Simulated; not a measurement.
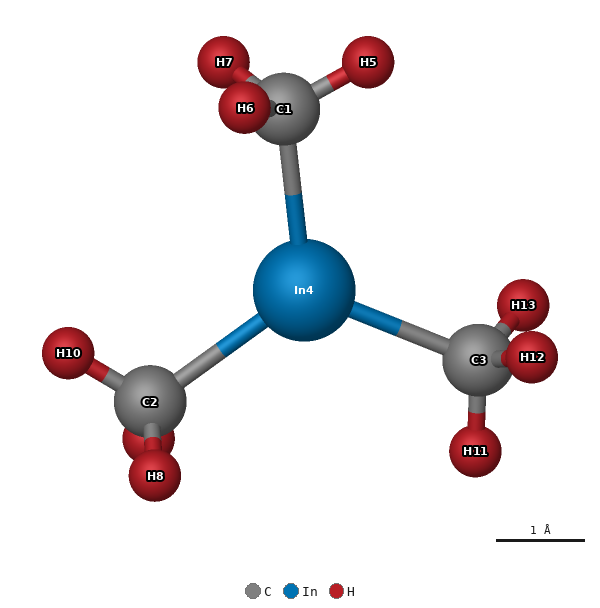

**Figure 1.** The input geometry (ball-and-stick view, seen at a tilt; atoms are numbered from 1 in the order of the input). Sticks mark near contacts. Bond lengths as drawn: C–H 1.11 Å and C–In 2.19 Å.

Run report: C3H9In, single-point calculation

The run: single-point calculation of C3H9In. Method and program: RKS r2SCAN-D4/def2-TZVP.

The geometry comes from this level: PBE-D4/def2-SVP.

Input:
```yaml
crystal:
  periodic: [false, false, false]
  atoms:
    - {symbol: C, position_ang: [2.193290, -0.015972, -0.014402]}
    - {symbol: C, position_ang: [-1.082870, 1.908370, -0.003769]}
    - {symbol: C, position_ang: [-1.110799, -1.892534, 0.011341]}
    - {symbol: In, position_ang: [-0.000703, -0.000191, -0.006242]}
    - {symbol: H, position_ang: [2.600512, -1.043926, -0.067386]}
    - {symbol: H, position_ang: [2.571509, 0.471725, 0.907542]}
    - {symbol: H, position_ang: [2.571087, 0.567197, -0.878863]}
    - {symbol: H, position_ang: [-1.672011, 1.999438, 0.931946]}
    - {symbol: H, position_ang: [-1.797144, 1.938718, -0.851648]}
    - {symbol: H, position_ang: [-0.396699, 2.773735, -0.078868]}
    - {symbol: H, position_ang: [-2.205335, -1.731834, -0.026920]}
    - {symbol: H, position_ang: [-0.863921, -2.459822, 0.932226]}
    - {symbol: H, position_ang: [-0.806917, -2.514926, -0.854959]}
basis:
  gaussian: {orbitals: def2-TZVP, initial_orbitals: start.molden}
hamiltonian: {xc: r2scan, dispersion: d4}
scf: {omitted_lower_state_checks: [starts]}
output: {orbitals: {seedname: orbitals}}
```

Machine: 2 threads of Intel Xeon, 54 GiB of memory available, shared host.

Run as:
```bash
dft run in.yaml --threads 2 --pin off --events-out ev --progress --plain --max-ram 4352MiB
```

Output:
```
Functional definition: r2SCAN
  name "r2SCAN"
  cite "Furness, Kaplan, Ning, Perdew & Sun, J. Phys. Chem. Lett. 11, 8208 (2020) doi:10.1021/acs.jpclett.0c02405"
  cite "Furness, Kaplan, Ning, Perdew & Sun, J. Phys. Chem. Lett. 11, 9248 (2020) doi:10.1021/acs.jpclett.0c03077"
  parent r2scan
  parameter k0 = 0.174
  parameter k1 = 0.065
  parameter a1 = 4.9479
  exchange = r2scan_x(k0 = k0, k1 = k1, a1 = a1)
  correlation = r2scan_c
these checks for a lower state are left out or cut short: starts
1324 factors; their error is unknown
mean field evaluation 1: about -8432.4162 eV, gradient 4.8e0 eV
mean field evaluation 2: about -8432.4571 eV, gradient 3.9e-2 eV
mean field evaluation 4: about -8432.4319 eV, gradient 3.0e-4 eV
mean field -8432.43186596 eV, -309.8861553664 hartree, gradient 1.8e-5 eV, S^2 0.000000; 0 other end points of the search recorded, 0 dependent functions left out
reference -8432.43188003 eV, -309.8861558836 hartree; 24, 24 occupied and 173, 173 virtual orbitals, 1324 factors
Total energy: -8432.48460647 eV, -309.8880935446 hartree
Checks for a lower state left out: starts
```

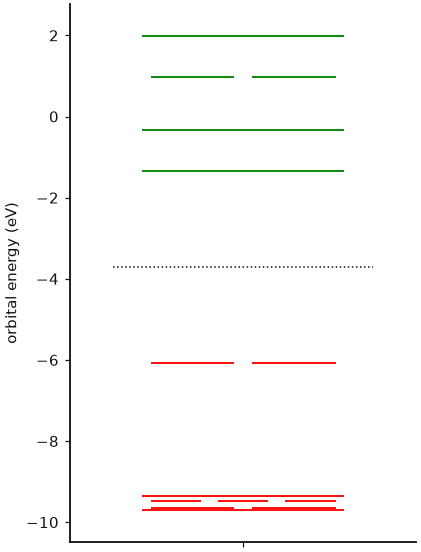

**Figure 2.** Orbital energies near the frontier; the dotted line parts filled from empty levels, and levels within 0.02 eV of each other stand side by side. Highest filled −6.07 eV, lowest empty −1.35 eV, 4.72 eV apart.

Summary:

```csv
quantity,value
outcome,converged
total energy,−8432.4846 eV
mean-field energy,−8432.4319 eV
dispersion energy,−0.0527 eV
SCF solution under orbital rotations,stable
HOMO,−6.07 eV
LUMO,−1.35 eV
wall time,3.4 s (CPU time 6.3 s)
peak memory,0.26 GiB
```
